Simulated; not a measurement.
## Electronic structure of GaAs in real space

```cif
data_structure
_symmetry_space_group_name_H-M 'P 1'
_symmetry_Int_Tables_number 1
_cell_length_a 5.6034
_cell_length_b 5.6034
_cell_length_c 5.6034
_cell_angle_alpha 90.000
_cell_angle_beta 90.000
_cell_angle_gamma 90.000
_cell_volume 175.93
loop_
_atom_site_label
_atom_site_type_symbol
_atom_site_fract_x
_atom_site_fract_y
_atom_site_fract_z
_atom_site_occupancy
Ga1 Ga 0.50000 0.50000 0.00000 1
Ga2 Ga 0.00000 0.50000 0.50000 1
Ga3 Ga 0.00000 0.00000 0.00000 1
Ga4 Ga 0.50000 0.00000 0.50000 1
As1 As 0.75000 0.75000 0.25000 1
As2 As 0.25000 0.75000 0.75000 1
As3 As 0.25000 0.25000 0.25000 1
As4 As 0.75000 0.25000 0.75000 1
```

Space group F-43m; a structure from a database of computed crystals, not necessarily the ambient phase.

Computed with DFT LDA, scalar-relativistic, plane waves, PAW.

The density is the valence pseudo-density of a PAW calculation; it isn't the true density close to the nuclei.

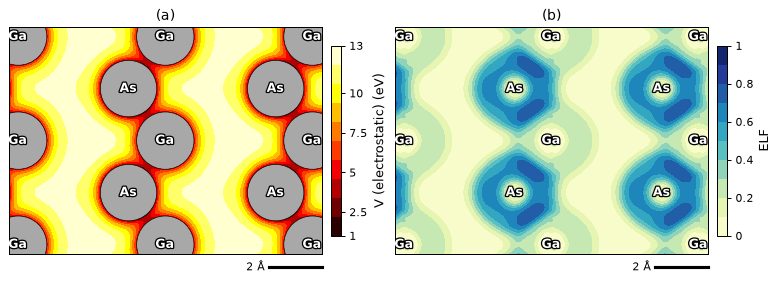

Figure 1. (a) electrostatic potential energy of an electron; (b) electron localisation function on the (011) plane of the conventional cell. Grey discs cover the atomic cores in the potential map.

What does the map show?

Answer. Atoms in the plane: Ga and As. Ga–As (2.43 Å): the ELF peaks at about 0.75 between the atoms (a covalent bond). The features right at Ga lie inside the PAW spheres, where the map follows smoothed inner orbitals and isn't to be read closely. Outside the cores the potential energy rises away from the atoms and is highest about 2.4 Å from the nearest atoms; its zero is arbitrary.

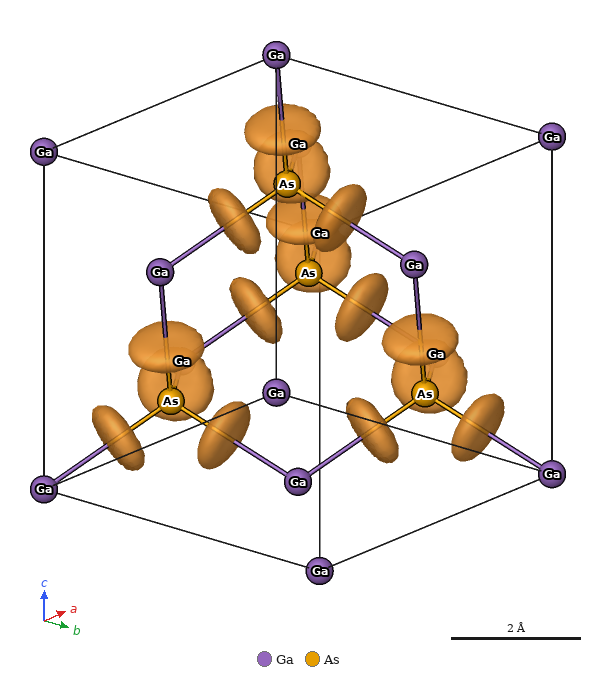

Figure 2. Isosurface of the ELF at 0.7 (orange), seen at an oblique angle. Core shells and regions of very low density are left out. Sticks mark near contacts.

Describe the localisation domains.

Answer. At this value the surface marks out 16 regions between bonded As–Ga atoms (shared pairs), counted in one cell of 8 atoms. Regions shared between cells count once.

Does the calculation make it a metal, or give it a gap?

Answer. It is gapped, with a Kohn–Sham gap of 0.49 eV on the k-point mesh (the band edges may lie off the mesh, which would make the gap smaller).

The LDA cell relaxation behind this (2 atoms in its input) took 13 s on 8 threads of Intel Xeon at 2.5 GHz (Skylake/Cascade Lake), with a peak memory of 0.52 GiB. Command: `dft run input.yaml --threads 8 --pin off --max-ram 20480MiB --backend cpu --events-out ev --progress --plain --runs-dir out`. The host was shared, and the program was a development build.
